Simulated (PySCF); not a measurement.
**revPBE/def2-SVP run of CCl4 (carbon tetrachloride)**

What is the energy change on altering one bond length of CCl4 (carbon tetrachloride) at revPBE/def2-SVP? The job is set up through a Python script.

The results are computed with PySCF 2.14.0.

1 further run of the same task is left out (set aside as unsound or not needed).

## Step 1: The system as given

The species is CCl4 (5 atoms), meant as a singlet with charge 0. As SMILES, `ClC(Cl)(Cl)Cl`. The coordinates come from a GFN2-xTB relaxation.

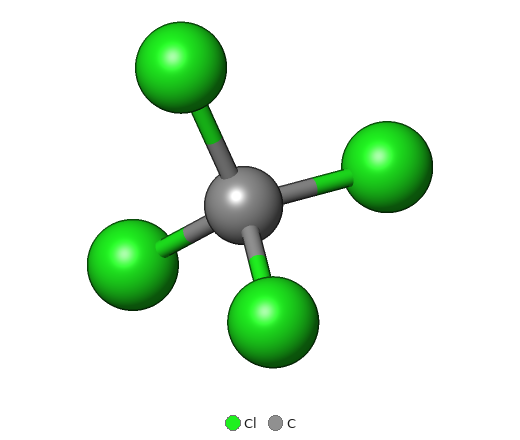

Viewed from a chosen angle; chlorine green, carbon grey.

## Step 2: The energy at revPBE/def2-SVP

run.py reads:

```python
# carbon tetrachloride
from pyscf import gto, dft

mol = gto.M(
    atom=[
    ('Cl', (-0.670280, 0.147370, 1.630230)),
    ('C', (-0.000110, 0.000140, -0.000110)),
    ('Cl', (1.447100, -1.016220, 0.047530)),
    ('Cl', (-1.202890, -0.736450, -1.067600)),
    ('Cl', (0.426170, 1.605160, -0.610050)),
],
    basis='def2-svp',
    verbose=4,
    max_memory=1860,
)

mf = dft.RKS(mol, xc='revpbe')
mf.grids.level = 5
mf.conv_tol = 1e-10
mf.kernel()
if not mf.converged:
    mf = mf.newton().run(mf.mo_coeff, mf.mo_occ)

etot = mf.e_tot
print('Final energy', etot)
```

The run is started by

```bash
$ OMP_NUM_THREADS=1 python run.py
```

Standard output:

```text
PySCF version 2.14.0

[INPUT] num. atoms = 5
[INPUT] num. electrons = 74
[INPUT] charge = 0
[INPUT] spin (= nelec alpha-beta = 2S) = 0
[INPUT] symmetry False subgroup None
[INPUT] Mole.unit = angstrom
[INPUT] Symbol           X                Y                Z      unit          X                Y                Z       unit  Magmom
[INPUT]  1 Cl    -0.670280000000   0.147370000000   1.630230000000 AA   -1.266645626773   0.278488938977   3.080688220050 Bohr   0.0
[INPUT]  2 C     -0.000110000000   0.000140000000  -0.000110000000 AA   -0.000207869874   0.000264561657  -0.000207869874 Bohr   0.0
[INPUT]  3 Cl     1.447100000000  -1.016220000000   0.047530000000 AA    2.734622674858  -1.920377482306   0.089818682701 Bohr   0.0
[INPUT]  4 Cl    -1.202890000000  -0.736450000000  -1.067600000000 AA   -2.273132657978  -1.391688804436  -2.017471610586 Bohr   0.0
[INPUT]  5 Cl     0.426170000000   1.605160000000  -0.610050000000 AA    0.805344582506   3.033312786107  -1.152827422291 Bohr   0.0

nuclear repulsion = 439.696964471112
number of shells = 38
number of NR pGTOs = 168
number of NR cGTOs = 86
basis = def2-svp
ecp = {}

******** <class 'pyscf.dft.rks.RKS'> ********
method = RKS
initial guess = minao
damping factor = 0
level_shift factor = 0
DIIS = <class 'pyscf.scf.diis.CDIIS'>
diis_start_cycle = 1
diis_space = 8
diis_damp = 0
SCF conv_tol = 1e-10
SCF conv_tol_grad = None
SCF max_cycles = 50
direct_scf = True
direct_scf_tol = 1e-13
XC library pyscf.dft.libxc version 7.0.0
    S. Lehtola, C. Steigemann, M. J.T. Oliveira, and M. A.L. Marques.,  SoftwareX 7, 1–5 (2018)
XC functionals = revpbe
    Y. Zhang and W. Yang.,  Phys. Rev. Lett. 80, 890 (1998)
    J. P. Perdew, K. Burke, and M. Ernzerhof.,  Phys. Rev. Lett. 77, 3865 (1996)
    J. P. Perdew, K. Burke, and M. Ernzerhof.,  Phys. Rev. Lett. 78, 1396 (1997)
radial grids:
    Treutler-Ahlrichs [JCP 102, 346 (1995); DOI:10.1063/1.469408] (M4) radial grids

becke partition: Becke, JCP 88, 2547 (1988); DOI:10.1063/1.454033
pruning grids: <function nwchem_prune>
grids dens level: 5
symmetrized grids: False
atomic radii adjust function: <function treutler_atomic_radii_adjust>
small_rho_cutoff = 0
Set gradient conv threshold to 1e-05
Initial guess from minao.
tot grids = 215176
init E= -1878.41400680421
  HOMO = -0.30916728422988  LUMO = -0.0630939819759351  gap/eV = 6.69600
cycle= 1 E= -1877.82626606043  delta_E= 0.588  |g|= 0.609  |ddm|= 2.67
  HOMO = -0.271385099218868  LUMO = -0.1269534877611  gap/eV = 3.93018
cycle= 2 E= -1877.29898830236  delta_E= 0.527  |g|= 1.66  |ddm|= 1.87
  HOMO = -0.26219294880304  LUMO = -0.0618946346104159  gap/eV = 5.45039
cycle= 3 E= -1877.91713009198  delta_E= -0.618  |g|= 0.0587  |ddm|= 1.36
  HOMO = -0.273181471746777  LUMO = -0.070806178853644  gap/eV = 5.50691
cycle= 4 E= -1877.91776267046  delta_E= -0.000633  |g|= 0.0263  |ddm|= 0.0935
  HOMO = -0.270751224351533  LUMO = -0.0680537327896222  gap/eV = 5.51568
cycle= 5 E= -1877.9179315792  delta_E= -0.000169  |g|= 0.00217  |ddm|= 0.0305
  HOMO = -0.270682921747162  LUMO = -0.0678845266511741  gap/eV = 5.51843
cycle= 6 E= -1877.91793285428  delta_E= -1.28e-06  |g|= 0.00023  |ddm|= 0.00311
  HOMO = -0.270692652266608  LUMO = -0.0678981245644379  gap/eV = 5.51832
cycle= 7 E= -1877.91793286722  delta_E= -1.29e-08  |g|= 9.43e-06  |ddm|= 0.000305
  HOMO = -0.270694159892414  LUMO = -0.0678977475264824  gap/eV = 5.51837
cycle= 8 E= -1877.91793286722  delta_E=    0  |g|= 9.72e-06  |ddm|= 3.32e-05
  HOMO = -0.270692781353103  LUMO = -0.0678975918794347  gap/eV = 5.51834
Extra cycle  E= -1877.91793286719  delta_E= 3.27e-11  |g|= 1.46e-05  |ddm|= 4.22e-05
converged SCF energy = -1877.91793286719
Final energy -1877.9179328671862
```

It took 12 s on 1 thread of Arm Neoverse V2, shared host; peak memory 0.45 GiB.

## Step 3: The distorted shape

job.py reads:

```python
from pyscf import gto, dft

mol = gto.Mole()
mol.atom = '''
Cl    -1.005377     0.220988     2.445430
C     -0.000110     0.000140    -0.000110
Cl     1.447100    -1.016220     0.047530
Cl    -1.202890    -0.736450    -1.067600
Cl     0.426170     1.605160    -0.610050
'''
mol.basis = 'def2-svp'
mol.spin = 0
mol.max_memory = 1860
mol.verbose = 4
mol.charge = 0
mol.build()

mf = dft.RKS(mol, xc='revpbe')
mf.grids.level = 5
mf.conv_tol = 1e-10
mf.kernel()
if not mf.converged:
    mf = mf.newton().run(mf.mo_coeff, mf.mo_occ)

etot = mf.e_tot
print('E(%s) = %.9f' % ('REVPBE', etot))
```

The run is started by

```bash
$ OMP_NUM_THREADS=1 python job.py
```

Standard output:

```text
PySCF version 2.14.0

[INPUT] num. atoms = 5
[INPUT] num. electrons = 74
[INPUT] charge = 0
[INPUT] spin (= nelec alpha-beta = 2S) = 0
[INPUT] symmetry False subgroup None
[INPUT] Mole.unit = angstrom
[INPUT] Symbol           X                Y                Z      unit          X                Y                Z       unit  Magmom
[INPUT]  1 Cl    -1.005377000000   0.220988000000   2.445430000000 AA   -1.899887181937   0.417606796815   4.621192956795 Bohr   0.0
[INPUT]  2 C     -0.000110000000   0.000140000000  -0.000110000000 AA   -0.000207869874   0.000264561657  -0.000207869874 Bohr   0.0
[INPUT]  3 Cl     1.447100000000  -1.016220000000   0.047530000000 AA    2.734622674858  -1.920377482306   0.089818682701 Bohr   0.0
[INPUT]  4 Cl    -1.202890000000  -0.736450000000  -1.067600000000 AA   -2.273132657978  -1.391688804436  -2.017471610586 Bohr   0.0
[INPUT]  5 Cl     0.426170000000   1.605160000000  -0.610050000000 AA    0.805344582506   3.033312786107  -1.152827422291 Bohr   0.0

nuclear repulsion = 396.507422991554
number of shells = 38
number of NR pGTOs = 168
number of NR cGTOs = 86
basis = def2-svp
ecp = {}

******** <class 'pyscf.dft.rks.RKS'> ********
method = RKS
initial guess = minao
damping factor = 0
level_shift factor = 0
DIIS = <class 'pyscf.scf.diis.CDIIS'>
diis_start_cycle = 1
diis_space = 8
diis_damp = 0
SCF conv_tol = 1e-10
SCF conv_tol_grad = None
SCF max_cycles = 50
direct_scf = True
direct_scf_tol = 1e-13
XC library pyscf.dft.libxc version 7.0.0
    S. Lehtola, C. Steigemann, M. J.T. Oliveira, and M. A.L. Marques.,  SoftwareX 7, 1–5 (2018)
XC functionals = revpbe
    Y. Zhang and W. Yang.,  Phys. Rev. Lett. 80, 890 (1998)
    J. P. Perdew, K. Burke, and M. Ernzerhof.,  Phys. Rev. Lett. 77, 3865 (1996)
    J. P. Perdew, K. Burke, and M. Ernzerhof.,  Phys. Rev. Lett. 78, 1396 (1997)
radial grids:
    Treutler-Ahlrichs [JCP 102, 346 (1995); DOI:10.1063/1.469408] (M4) radial grids

becke partition: Becke, JCP 88, 2547 (1988); DOI:10.1063/1.454033
pruning grids: <function nwchem_prune>
grids dens level: 5
symmetrized grids: False
atomic radii adjust function: <function treutler_atomic_radii_adjust>
small_rho_cutoff = 0
Set gradient conv threshold to 1e-05
[... 1 set-up line as earlier in the session ...]
tot grids = 215176
init E= -1878.09650291154
  HOMO = -0.308670675120268  LUMO = -0.179188394358813  gap/eV = 3.52339
cycle= 1 E= -1877.62341643529  delta_E= 0.473  |g|= 0.804  |ddm|= 2.43

WARN: HOMO -0.215214830183901 == LUMO -0.215176565147735

cycle= 2 E= -1868.56810985426  delta_E= 9.06  |g|= 3.57  |ddm|= 7.18
  HOMO = -0.253929168533174  LUMO = -0.221707422170508  gap/eV = 0.87680
cycle= 3 E= -1877.63393968067  delta_E= -9.07  |g|= 0.853  |ddm|= 6.92
  HOMO = -0.156029739274398  LUMO = -0.140874886801623  gap/eV = 0.41238
cycle= 4 E= -1877.57534490979  delta_E= 0.0586  |g|= 0.719  |ddm|= 2.06
  HOMO = -0.226749466976753  LUMO = -0.189132032515385  gap/eV = 1.02362
cycle= 5 E= -1877.85380640901  delta_E= -0.278  |g|= 0.094  |ddm|=  1.3
  HOMO = -0.224921528582853  LUMO = -0.19429214594091  gap/eV = 0.83347
cycle= 6 E= -1877.8473939585  delta_E= 0.00641  |g|= 0.147  |ddm|= 0.215
  HOMO = -0.22960173747818  LUMO = -0.195333548132356  gap/eV = 0.93248
cycle= 7 E= -1877.85444430527  delta_E= -0.00705  |g|= 0.0754  |ddm|= 0.136
  HOMO = -0.2313019602647  LUMO = -0.195104674967239  gap/eV = 0.98498
cycle= 8 E= -1877.85592373336  delta_E= -0.00148  |g|= 0.0468  |ddm|= 0.0565
  HOMO = -0.233664846702874  LUMO = -0.195316225534944  gap/eV = 1.04352
cycle= 9 E= -1877.85674043112  delta_E= -0.000817  |g|= 0.015  |ddm|= 0.0509
  HOMO = -0.234636824186409  LUMO = -0.195335934499604  gap/eV = 1.06943
cycle= 10 E= -1877.85683745565  delta_E= -9.7e-05  |g|= 0.000901  |ddm|= 0.0249
  HOMO = -0.234710423014304  LUMO = -0.195378022066961  gap/eV = 1.07029
cycle= 11 E= -1877.85683749282  delta_E= -3.72e-08  |g|= 0.000639  |ddm|= 0.00133
  HOMO = -0.234659296732287  LUMO = -0.195356204451952  gap/eV = 1.06949
cycle= 12 E= -1877.85683767138  delta_E= -1.79e-07  |g|= 0.000168  |ddm|= 0.00091
  HOMO = -0.234653823678608  LUMO = -0.195360489773082  gap/eV = 1.06923
cycle= 13 E= -1877.85683768138  delta_E= -9.99e-09  |g|= 2.03e-05  |ddm|= 0.000223
  HOMO = -0.234653911069814  LUMO = -0.195360836059974  gap/eV = 1.06922
cycle= 14 E= -1877.8568376815  delta_E= -1.27e-10  |g|= 5.26e-06  |ddm|= 3.7e-05
  HOMO = -0.234653063917473  LUMO = -0.195360273255401  gap/eV = 1.06921
cycle= 15 E= -1877.85683768151  delta_E= -5.46e-12  |g|= 2.52e-06  |ddm|= 1.25e-05
  HOMO = -0.234654245866321  LUMO = -0.195360642073168  gap/eV = 1.06923
Extra cycle  E= -1877.85683768146  delta_E= 4.73e-11  |g|= 1.15e-05  |ddm|= 2.39e-05
converged SCF energy = -1877.85683768146
E(REVPBE) = -1877.856837681
```

It took 20 s on 1 thread of Arm Neoverse V2, shared host; peak memory 0.45 GiB.

## Step 4: Results

At revPBE/def2-SVP:

| quantity | value |
| --- | --- |
| first shape: total energy | -1877.91793 Eh |
| first shape: dipole moment | 0.00 D |
| first shape: HOMO energy | -7.37 eV |
| first shape: LUMO energy | -1.85 eV |
| first shape: HOMO–LUMO gap | 5.52 eV |
| distorted shape: total energy | -1877.85684 Eh |
| distorted shape: dipole moment | 3.36 D |
| distorted shape: HOMO energy | -6.39 eV |
| distorted shape: LUMO energy | -5.32 eV |
| distorted shape: HOMO–LUMO gap | 1.07 eV |
| energy change with the Cl1–C2 bond stretched from 1.769 to 2.653 Å | 1.662 eV |

In words: One bond (distorted shape) is far stretched, which a spin-restricted single reference describes badly; a broken-symmetry solution may lie lower. With the Cl1–C2 bond stretched from 1.769 to 2.653 Å the energy rises by 1.66 eV (38 kcal/mol). The first shape isn't relaxed at this level, so the change isn't measured from a minimum. A restricted reference can't describe the breaking bond well at this length.
